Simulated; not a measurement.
**ZrHO+ (quintet): correlated methods under varied settings**

What do other methods and options give for ZrHO+ (quintet) at this geometry, and how long do they take?

Computed with an electronic-structure code, Gaussian basis. Level: the settings change from run to run.

34 further runs of the same task are left out: 12 for a known fault of the program, 9 that didn't finish, 13 set aside as unsound or not needed.

## (1) The geometry

The geometry is a PBE0/def2-TZVP stationary point (not a proven minimum) of the parent state, kept for this charge and spin. No spin-orbit coupling is included. Elements past krypton take def2 core potentials.

3 atoms, charge 1, spin multiplicity 5.

Atoms are counted from 1 here; the program's logs count them from 0.

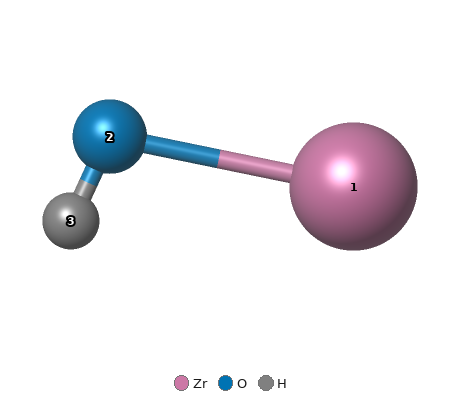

The structure; zirconium pink, oxygen blue, hydrogen grey; atoms are numbered from 1 in the order of the file.

Coordinates:

```xyz
3
charge 1, multiplicity 5
Zr    0.0000   -0.2366    1.8330
O     0.0000   -0.3525   -0.7847
H     0.0000    0.5891   -1.0483
```

## (2) BCCD on ROHF/def2-SVP

in.yaml reads:

```yaml
crystal:
  periodic: [false, false, false]
  atoms:
    - {symbol: Zr, position_ang: [0.000000, -0.236551, 1.833008]}
    - {symbol: O, position_ang: [0.000000, -0.352513, -0.784724]}
    - {symbol: H, position_ang: [0.000000, 0.589064, -1.048284]}
basis:
  gaussian: {orbitals: def2-SVP}
total_charge: 1
magnetization: {spin_polarized: false, initial_magnetization: 4}
correlation: {method: bccd, electrons: outside_noble_gas}
scf: {lower_state_search: off}
output: {forces: true}
```

On the command line:

```console
dft run in.yaml --threads 1 --pin off --events-out ev --progress --plain --max-ram 2393MiB
```

Standard output, cut to the lines that bear on the results:

```text
Functional definition: HF
  name "HF"
  cite "Fock, Z. Phys. 61, 126 (1930) doi:10.1007/BF01340294"
  parent pbe
[...]
511 factors; integrals over basis functions are off by at most 9.0e-4 eV
[...]
mean field -3308.47584256 eV, -121.5842446485 hartree, gradient 2.2e-10 eV, S^2 6.000000; 1 other end points of the search recorded, 0 dependent functions left out
5 core orbitals not correlated: weight in the atoms' cores, before any rotation towards them, 0.996 or more for the frozen orbitals, at most 0.004 for the correlated occupied ones
reference -3308.47584256 eV, -121.5842446485 hartree; 7, 3 occupied and 38, 42 virtual orbitals, 511 factors
second order -4.47724757 eV of doubles, -0.07587193 eV of singles
cycle   1  -4.90329384 eV  change   -3.5e-1 eV  update   4.6e-2
[...]
cycle  25  -5.05566122 eV  change   3.7e-10 eV  update   1.2e-9
[...]
Total energy: -3313.53150378 eV, -121.7700367715 hartree
Atom 0 at     0.000000    -0.236551     1.833008 Å, force     0.000000    -0.190764    -0.482095 eV/Å
Atom 1 at     0.000000    -0.352513    -0.784724 Å, force    -0.000000    -0.004235     1.007657 eV/Å
Atom 2 at     0.000000     0.589064    -1.048284 Å, force     0.000000     0.194999    -0.525562 eV/Å
Dipole moment:    -0.000000     0.286705     0.044252 e Å
Checks for a lower state left out: starts, cluster_reference, orbital_swaps, neighbouring_geometries, increment
```

It took 23 s on 1 thread of Arm Neoverse V1, shared host; peak memory 0.25 GiB.

From the report: correlation -5.0557 eV; largest double amplitude 0.07.

## (3) BCCD(T) on ROHF/def2-SVP

in.yaml: that of step 2 with these lines changed.

```diff
@@ -10,4 +10,5 @@
 magnetization: {spin_polarized: false, initial_magnetization: 4}
-correlation: {method: bccd, electrons: outside_noble_gas}
-scf: {lower_state_search: off}
+hamiltonian: {pseudopotentials: {relativity: scalar}}
+correlation: {method: bccd_t, electrons: outside_noble_gas}
+scf: {lower_state_search: light}
 output: {forces: true}
```

Same command.

Standard output, cut to the lines that bear on the results:

```text
Functional definition: HF
  name "HF"
  cite "Fock, Z. Phys. 61, 126 (1930) doi:10.1007/BF01340294"
  parent pbe
[...]
511 factors; integrals over basis functions are off by at most 9.0e-4 eV
[...]
mean field -3309.81247237 eV, -121.6333648882 hartree, gradient 1.3e-10 eV, S^2 6.000000; 45 other end points of the search recorded, 0 dependent functions left out
[...]
determinant -3309.81247237 eV, -121.6333648882 hartree, with singles and doubles -3314.86697475 eV, -121.8191144245 hartree
determinant -3309.81039005 eV, -121.6332883644 hartree, with singles and doubles -3314.86519335 eV, -121.8190489593 hartree
determinant -3309.74854105 eV, -121.6310154556 hartree, with singles and doubles -3314.80745485 eV, -121.8169271085 hartree
determinant -3309.74011034 eV, -121.6307056325 hartree, with singles and doubles -3314.79748987 eV, -121.8165609023 hartree
[...]
determinant -3309.23753157 eV, -121.6122362033 hartree, with no singles and doubles
5 core orbitals not correlated: weight in the atoms' cores, before any rotation towards them, 0.996 or more for the frozen orbitals, at most 0.004 for the correlated occupied ones
reference -3309.81247237 eV, -121.6333648882 hartree; 7, 3 occupied and 38, 42 virtual orbitals, 511 factors
second order -4.47797158 eV of doubles, -0.07578705 eV of singles
cycle   1  -5.05806610 eV  change    3.7e-3 eV  update   5.0e-3
[...]
cycle  23  -5.05661203 eV  change  -2.2e-12 eV  update   1.1e-9
perturbative correction -0.07763236 eV, -0.0028529367 hartree
[...]
Total energy: -3314.94671677 eV, -121.8220448897 hartree
Relativity: scalar
Atom 0 at     0.000000    -0.236551     1.833008 Å, force     0.000000    -0.184539    -0.500426 eV/Å
Atom 1 at     0.000000    -0.352513    -0.784724 Å, force     0.000000    -0.100115     1.031521 eV/Å
Atom 2 at     0.000000     0.589064    -1.048284 Å, force    -0.000000     0.284655    -0.531095 eV/Å
Dipole moment:     0.000000     0.283364     0.039771 e Å
```

It took 2.8 min on 1 thread of Arm Neoverse V1, shared host; peak memory 0.27 GiB.

From the report: correlation -5.1342 eV; largest double amplitude 0.07.

## (4) CCSD(T) on UHF/def2-SVP

in.yaml reads:

```yaml
crystal:
  periodic: [false, false, false]
  atoms:
    - {symbol: Zr, position_ang: [0.000000, -0.236551, 1.833008]}
    - {symbol: O, position_ang: [0.000000, -0.352513, -0.784724]}
    - {symbol: H, position_ang: [0.000000, 0.589064, -1.048284]}
basis:
  gaussian: {orbitals: def2-SVP}
total_charge: 1
magnetization: {spin_polarized: true, initial_magnetization: 4}
correlation: {method: ccsd_t, electrons: outside_noble_gas, diis_vectors: 4}
accuracy: high
output: {forces: true}
```

Same command.

Standard output, cut to the lines that bear on the results:

```text
Functional definition: HF
  name "HF"
  cite "Fock, Z. Phys. 61, 126 (1930) doi:10.1007/BF01340294"
  parent pbe
[...]
997 factors; integrals over basis functions are off by at most 3.6e-9 eV
[...]
mean field -3308.69253706 eV, -121.5922080247 hartree, gradient 1.5e-10 eV, S^2 6.009713; 39 other end points of the search recorded, 0 dependent functions left out
determinant -3308.69253706 eV, -121.5922080247 hartree, with singles and doubles -3313.63083092 eV, -121.7736869765 hartree
determinant -3308.69066055 eV, -121.5921390641 hartree, with singles and doubles -3313.62906652 eV, -121.7736221362 hartree
determinant -3308.62750102 eV, -121.5898179943 hartree, with singles and doubles -3313.56938884 eV, -121.7714290218 hartree
determinant -3308.62035990 eV, -121.5895555630 hartree, with singles and doubles -3313.55969677 eV, -121.7710728449 hartree
[...]
5 core orbitals not correlated: weight in the atoms' cores, before any rotation towards them, 0.996 or more for the frozen orbitals, at most 0.005 for the correlated occupied ones
reference -3308.69253706 eV, -121.5922080247 hartree; 7, 3 occupied and 38, 42 virtual orbitals, 997 factors
second order -4.43614512 eV of doubles, -0.00000000 eV of singles
cycle   1  -4.94385232 eV  change    7.6e-8 eV  update   6.1e-6
[...]
cycle  52  -4.94384943 eV  change  -2.3e-10 eV  update   1.1e-9
perturbative correction -0.07044474 eV, -0.0025887965 hartree
[...]
Total energy: -3313.70683124 eV, -121.7764799368 hartree
Atom 0 at     0.000000    -0.236551     1.833008 Å, force    -0.000000    -0.185818    -0.497125 eV/Å
Atom 1 at     0.000000    -0.352513    -0.784724 Å, force     0.000000    -0.086921     1.028848 eV/Å
Atom 2 at     0.000000     0.589064    -1.048284 Å, force    -0.000000     0.272739    -0.531723 eV/Å
Dipole moment:     0.000000     0.285684     0.041097 e Å
```

Wall time 3 min (1 thread of Arm Neoverse V1, shared host); peak memory 0.29 GiB.

From the report: ⟨S²⟩ of the determinant 6.010 (pure quintet: 6.00); correlation -5.0143 eV; T1 0.018; largest double amplitude 0.04.

## (5) All runs side by side

| level | correlated | functions | energy (eV) | time |
| --- | --- | --- | --- | --- |
| BCCD on ROHF/def2-SVP | outside noble gas | 50 | -3313.5315 | 23 s |
| BCCD(T) on ROHF/def2-SVP (relativity set) | outside noble gas | 50 | -3314.9467 | 2.8 min |
| CCSD(T) on UHF/def2-SVP | outside noble gas | 50 | -3313.7068 | 3 min |

## (6) Summary of results

| quantity | value |
| --- | --- |
| runs | 3 |
| quickest | BCCD on ROHF/def2-SVP, 23 s |
| slowest | CCSD(T) on UHF/def2-SVP, 3 min |

What this shows: Total energies in different bases, with other cores or another treatment of relativity can't be set against each other. CCSD(T) on UHF/def2-SVP took 8 times as long as BCCD on ROHF/def2-SVP; the jobs differ in more than the method.
